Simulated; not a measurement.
# C2H5BCl2: single points with varied inputs

How do the results and run time of C2H5BCl2 respond when the settings are drawn wide?

Computed with an electronic-structure code, Gaussian basis. Level: the settings change from run to run.

## (1) The geometry

An earlier PBE0-D4 in a triple-zeta def2 set relaxation fixed the geometry.

SMILES `CC(Cl)BCl`, 10 atoms, charge 0, spin multiplicity 1.

Atoms are counted from 1 here; the program's logs count them from 0.

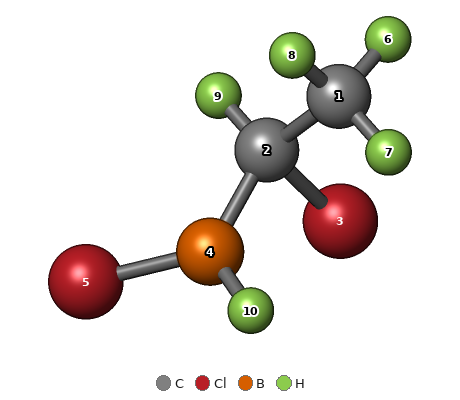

The structure; carbon grey, chlorine red, boron orange, hydrogen green; atoms are numbered from 1 in the order of the file.

## (2) SVWN5/aug-cc-pVTZ

Set apart from the defaults: a point charge of 0.50 e beside it, relativity set to none.

The input, in.yaml:

```yaml
crystal:
  periodic: [false, false, false]
  atoms:
    - {symbol: C, position_ang: [-0.757523, -0.130586, 1.038986]}
    - {symbol: C, position_ang: [0.054800, 0.485411, -0.067828]}
    - {symbol: Cl, position_ang: [1.744622, 0.875720, 0.505858]}
    - {symbol: B, position_ang: [0.610340, -0.438472, -1.198472]}
    - {symbol: Cl, position_ang: [0.786360, 0.153735, -2.831661]}
    - {symbol: H, position_ang: [-0.864756, 0.551963, 1.884169]}
    - {symbol: H, position_ang: [-0.304073, -1.057896, 1.392065]}
    - {symbol: H, position_ang: [-1.757166, -0.361749, 0.658502]}
    - {symbol: H, position_ang: [-0.355127, 1.434360, -0.411251]}
    - {symbol: H, position_ang: [0.925724, -1.563587, -0.967469]}
basis:
  gaussian: {orbitals: aug-cc-pVTZ, point_charges: [{charge: 0.50, position_ang: [6.054, 0.194, 0.927]}]}
hamiltonian: {xc: {name: SVWN5}, pseudopotentials: {relativity: none}}
```

Run with:

```sh
$ dft run in.yaml --threads 4 --pin off --events-out ev --progress --plain --max-ram 10444MiB
```

Standard output:

```text
Functional definition: SVWN5
  name "SVWN5"
  cite "Dirac, Proc. Camb. Phil. Soc. 26, 376 (1930) doi:10.1017/S0305004100016108"
  cite "Slater, Phys. Rev. 81, 385 (1951) doi:10.1103/PhysRev.81.385"
  cite "Vosko, Wilk & Nusair, Can. J. Phys. 58, 1200 (1980) doi:10.1139/p80-159"
  exchange = slater_x
  correlation = vwn5_c
1637 factors; their error is unknown
mean field evaluation 1: about -27754.0399 eV, gradient 8.6e1 eV
mean field evaluation 2: about -27640.1669 eV, gradient 1.8e2 eV
mean field evaluation 4: about -27771.0256 eV, gradient 2.1e1 eV
mean field evaluation 8: about -27771.9990 eV, gradient 1.4e-1 eV
mean field evaluation 16: about -27771.9429 eV, gradient 1.4e-3 eV
mean field -27771.94294245 eV, -1020.6000786362 hartree, gradient 4.8e-5 eV, S^2 0.000000; 0 other end points of the search recorded, 0 dependent functions left out
reference -27771.94300778 eV, -1020.6000810369 hartree; 28, 28 occupied and 325, 325 virtual orbitals, 1637 factors
Total energy: -27771.94300778 eV, -1020.6000810369 hartree
```

It took 1 s on 4 threads of AMD EPYC 9R45, shared host; peak memory 0.66 GiB.

## (3) rPW86-PBE/def2-SVP

in.yaml: that of step 2 with these lines changed.

```diff
@@ -14,3 +14,4 @@
 basis:
-  gaussian: {orbitals: aug-cc-pVTZ, point_charges: [{charge: 0.50, position_ang: [6.054, 0.194, 0.927]}]}
-hamiltonian: {xc: {name: SVWN5}, pseudopotentials: {relativity: none}}
+  gaussian: {orbitals: def2-SVP}
+hamiltonian: {xc: {name: rPW86-PBE}}
+output: {forces: true}
```

Same command.

Standard output (excerpt; [...] marks lines left out):

```text
Functional definition: rPW86-PBE
  name "rPW86-PBE"
  cite "Murray, Lee & Langreth, J. Chem. Theory Comput. 5, 2754 (2009) doi:10.1021/ct900365q"
  cite "Perdew, Burke & Ernzerhof, Phys. Rev. Lett. 77, 3865 (1996) doi:10.1103/PhysRevLett.77.3865"
  parent pbe
[...]
1150 factors; their error is unknown
[...]
mean field -27895.52886414 eV, -1025.1417774885 hartree, gradient 2.9e-5 eV, S^2 0.000000; 0 other end points of the search recorded, 0 dependent functions left out
[...]
reference -27895.52895486 eV, -1025.1417808225 hartree; 28, 28 occupied and 75, 75 virtual orbitals, 1150 factors
Total energy: -27895.52895486 eV, -1025.1417808225 hartree
Atom 0 at    -0.757523    -0.130586     1.038986 Å, force     0.002381     0.046933    -0.072667 eV/Å
Atom 1 at     0.054800     0.485411    -0.067828 Å, force    -0.238228    -0.226543    -0.109963 eV/Å
Atom 2 at     1.744622     0.875720     0.505858 Å, force     0.746458     0.227405     0.301412 eV/Å
Atom 3 at     0.610340    -0.438472    -1.198472 Å, force    -0.063076     0.035223     0.038681 eV/Å
Atom 4 at     0.786360     0.153735    -2.831661 Å, force     0.043309     0.132977    -0.506740 eV/Å
Atom 5 at    -0.864756     0.551963     1.884169 Å, force    -0.076141     0.291783     0.411108 eV/Å
Atom 6 at    -0.304073    -1.057896     1.392065 Å, force     0.179108    -0.430234     0.182412 eV/Å
Atom 7 at    -1.757166    -0.361749     0.658502 Å, force    -0.458984    -0.115417    -0.135648 eV/Å
Atom 8 at    -0.355127     1.434360    -0.411251 Å, force    -0.227665     0.434343    -0.179392 eV/Å
Atom 9 at     0.925724    -1.563587    -0.967469 Å, force     0.092837    -0.396470     0.070798 eV/Å
Dipole moment:    -0.326653     0.024909     0.189845 e Å
```

Run time: 0.9 s. Hardware: 4 threads of AMD EPYC 9R45, shared host.

Largest force 0.837 eV/Å, dipole 1.82 D.

## (4) revPBE0/def2-TZVP

Set apart from the defaults: charge +1, multiplicity 2, restricted open-shell orbitals, coordinates scaled by 0.92.

The input, in.yaml:

```yaml
crystal:
  periodic: [false, false, false]
  atoms:
    - {symbol: C, position_ang: [-0.696921, -0.120139, 0.955867]}
    - {symbol: C, position_ang: [0.050416, 0.446578, -0.062402]}
    - {symbol: Cl, position_ang: [1.605053, 0.805663, 0.465390]}
    - {symbol: B, position_ang: [0.561512, -0.403394, -1.102594]}
    - {symbol: Cl, position_ang: [0.723451, 0.141436, -2.605128]}
    - {symbol: H, position_ang: [-0.795575, 0.507806, 1.733436]}
    - {symbol: H, position_ang: [-0.279747, -0.973264, 1.280700]}
    - {symbol: H, position_ang: [-1.616592, -0.332809, 0.605822]}
    - {symbol: H, position_ang: [-0.326717, 1.319611, -0.378351]}
    - {symbol: H, position_ang: [0.851666, -1.438500, -0.890072]}
basis:
  gaussian: {orbitals: def2-TZVP}
total_charge: 1
magnetization: {spin_polarized: false, initial_magnetization: 1}
hamiltonian: {xc: {name: revPBE0}}
```

Same command.

Standard output (excerpt; [...] marks lines left out):

```text
Functional definition: revPBE0
  name "revPBE0"
  cite "Zhang & Yang, Phys. Rev. Lett. 80, 890 (1998) doi:10.1103/PhysRevLett.80.890"
  cite "Adamo & Barone, J. Chem. Phys. 110, 6158 (1999) doi:10.1063/1.478522"
  cite "Perdew, Burke & Ernzerhof, Phys. Rev. Lett. 77, 3865 (1996) doi:10.1103/PhysRevLett.77.3865"
[...]
1285 factors; their error is unknown
[...]
mean field -27862.71514720 eV, -1023.9358956329 hartree, gradient 3.4e-5 eV, S^2 0.750000; 6 other end points of the search recorded, 0 dependent functions left out
reference -27862.71518241 eV, -1023.9358969269 hartree; 28, 27 occupied and 169, 170 virtual orbitals, 1285 factors
Total energy: -27862.71518241 eV, -1023.9358969269 hartree
```

It took 2.9 s on 4 threads of AMD EPYC 9R45, shared host; peak memory 0.8 GiB.

## (5) wB97/def2-mTZVPP

Set apart from the defaults: charge +1, multiplicity 2, the search for lower states set to full.

The input, in.yaml:

```yaml
crystal:
  periodic: [false, false, false]
  atoms:
    - {symbol: C, position_ang: [-0.757523, -0.130586, 1.038986]}
    - {symbol: C, position_ang: [0.054800, 0.485411, -0.067828]}
    - {symbol: Cl, position_ang: [1.744622, 0.875720, 0.505858]}
    - {symbol: B, position_ang: [0.610340, -0.438472, -1.198472]}
    - {symbol: Cl, position_ang: [0.786360, 0.153735, -2.831661]}
    - {symbol: H, position_ang: [-0.864756, 0.551963, 1.884169]}
    - {symbol: H, position_ang: [-0.304073, -1.057896, 1.392065]}
    - {symbol: H, position_ang: [-1.757166, -0.361749, 0.658502]}
    - {symbol: H, position_ang: [-0.355127, 1.434360, -0.411251]}
    - {symbol: H, position_ang: [0.925724, -1.563587, -0.967469]}
basis:
  gaussian: {orbitals: def2-mTZVPP}
total_charge: 1
magnetization: {spin_polarized: true, initial_magnetization: 1}
hamiltonian: {xc: {name: wB97}}
scf: {lower_state_search: full}
output: {forces: true}
```

Same command.

Standard output (excerpt; [...] marks lines left out):

```text
Functional definition: wB97
  name "wB97"
  cite "Chai & Head-Gordon, J. Chem. Phys. 128, 084106 (2008) doi:10.1063/1.2834918"
  cite "Becke, J. Chem. Phys. 107, 8554 (1997) doi:10.1063/1.475007"
[...]
  # The coefficients of nought are those of the uniform gas.
[...]
      + integral(e_c_pw_opposite_spin*poly(b97_u_opposite, 1, cos1, cos2, cos3, cos4))
1356 factors; their error is unknown
429 factors; integrals over basis functions are off by at most 2.1e-5 eV
[...]
mean field -27868.22038484 eV, -1024.1382093845 hartree, gradient 3.4e-5 eV, S^2 0.763594; 6 other end points of the search recorded, 0 dependent functions left out
[...]
reference -27868.22037536 eV, -1024.1382090362 hartree; 28, 27 occupied and 108, 109 virtual orbitals, 1356 factors
Total energy: -27868.22037536 eV, -1024.1382090362 hartree
Atom 0 at    -0.757523    -0.130586     1.038986 Å, force    -0.204593    -0.992340    -0.462759 eV/Å
Atom 1 at     0.054800     0.485411    -0.067828 Å, force     0.360162     2.625697     3.357736 eV/Å
Atom 2 at     1.744622     0.875720     0.505858 Å, force    -1.083385    -0.325480    -0.792543 eV/Å
Atom 3 at     0.610340    -0.438472    -1.198472 Å, force     1.434839    -1.366816    -3.259646 eV/Å
Atom 4 at     0.786360     0.153735    -2.831661 Å, force    -0.270829    -0.220807     1.399127 eV/Å
Atom 5 at    -0.864756     0.551963     1.884169 Å, force     0.094783     0.270286    -0.085146 eV/Å
Atom 6 at    -0.304073    -1.057896     1.392065 Å, force     0.000285    -0.045012     0.109235 eV/Å
Atom 7 at    -1.757166    -0.361749     0.658502 Å, force    -0.023935     0.032446     0.004904 eV/Å
Atom 8 at    -0.355127     1.434360    -0.411251 Å, force    -0.021367     0.003173    -0.520982 eV/Å
Atom 9 at     0.925724    -1.563587    -0.967469 Å, force    -0.285961     0.018853     0.250074 eV/Å
Dipole moment:    -0.355368    -0.053409     0.278708 e Å
```

Wall time 8 s (4 threads of AMD EPYC 9R45, shared host); peak memory 0.6 GiB.

Largest force 4.278 eV/Å, ⟨S²⟩ 0.764.

## (6) PBE-QIDH/cc-pVTZ-DK

This run has atoms shaken by 0.08 Å, density fitting with cc-pVTZ-jkfit.

The input, in.yaml:

```yaml
crystal:
  periodic: [false, false, false]
  atoms:
    - {symbol: C, position_ang: [-0.637362, -0.047378, 0.996686]}
    - {symbol: C, position_ang: [0.174475, 0.407582, -0.083006]}
    - {symbol: Cl, position_ang: [1.768927, 0.937840, 0.485362]}
    - {symbol: B, position_ang: [0.538235, -0.465297, -1.310108]}
    - {symbol: Cl, position_ang: [0.830777, -0.023316, -2.962724]}
    - {symbol: H, position_ang: [-0.988486, 0.665620, 1.798875]}
    - {symbol: H, position_ang: [-0.278904, -0.971306, 1.403121]}
    - {symbol: H, position_ang: [-1.684505, -0.277548, 0.715294]}
    - {symbol: H, position_ang: [-0.232470, 1.367576, -0.363870]}
    - {symbol: H, position_ang: [0.966811, -1.535483, -0.850859]}
basis:
  gaussian: {orbitals: cc-pVTZ-DK, fitting: {mean_field: cc-pVTZ-jkfit}}
hamiltonian: {xc: {name: PBE-QIDH}}
output: {forces: true}
```

Same command.

Standard output (excerpt; [...] marks lines left out):

```text
Functional definition: PBE-QIDH
  name "PBE-QIDH"
  cite "Brémond, Sancho-García, Pérez-Jiménez & Adamo, J. Chem. Phys. 141, 031101 (2014) doi:10.1063/1.4890314"
  cite "Perdew, Burke & Ernzerhof, Phys. Rev. Lett. 77, 3865 (1996) doi:10.1103/PhysRevLett.77.3865"
[...]
629 factors; integrals over basis functions are off by at most 7.0e-1 eV
[...]
mean field -27932.25489708 eV, -1026.4914343055 hartree, gradient 8.4e-6 eV, S^2 0.000000; 0 other end points of the search recorded, 0 dependent functions left out
13 core orbitals not correlated: weight in the atoms' cores, before any rotation towards them, 1.000 or more for the frozen orbitals, at most 0.000 for the correlated occupied ones
reference -27932.25490896 eV, -1026.4914347419 hartree; 15, 15 occupied and 200, 200 virtual orbitals, 629 factors
second order -25.39863331 eV of doubles, -0.00000000 eV of singles
[...]
Relativity: scalar
Atom 0 at    -0.637362    -0.047378     0.996686 Å, force    -3.576665    -1.170569     2.525274 eV/Å
Atom 1 at     0.174475     0.407582    -0.083006 Å, force    -0.489019     3.495640    -1.774352 eV/Å
Atom 2 at     1.768927     0.937840     0.485362 Å, force     0.927744    -0.293015     0.114849 eV/Å
Atom 3 at     0.538235    -0.465297    -1.310108 Å, force     1.785782    -1.834552     1.304441 eV/Å
Atom 4 at     0.830777    -0.023316    -2.962724 Å, force    -0.447797     0.093539     0.384409 eV/Å
Atom 5 at    -0.988486     0.665620     1.798875 Å, force     1.697056    -0.358327    -0.662342 eV/Å
Atom 6 at    -0.278904    -0.971306     1.403121 Å, force     0.271449    -0.314782     0.668533 eV/Å
Atom 7 at    -1.684505    -0.277548     0.715294 Å, force     0.595366    -0.286846    -0.887601 eV/Å
Atom 8 at    -0.232470     1.367576    -0.363870 Å, force    -0.241907     0.257411    -0.545028 eV/Å
Atom 9 at     0.966811    -1.535483    -0.850859 Å, force    -0.522010     0.411500    -1.128183 eV/Å
Dipole moment:    -0.441017    -0.026053     0.087323 e Å
```

Wall time 2.7 s (4 threads of AMD EPYC 9R45, shared host); peak memory 0.63 GiB.

Largest force 4.532 eV/Å, dipole 2.16 D.

(Continued in part 2 of 2.)
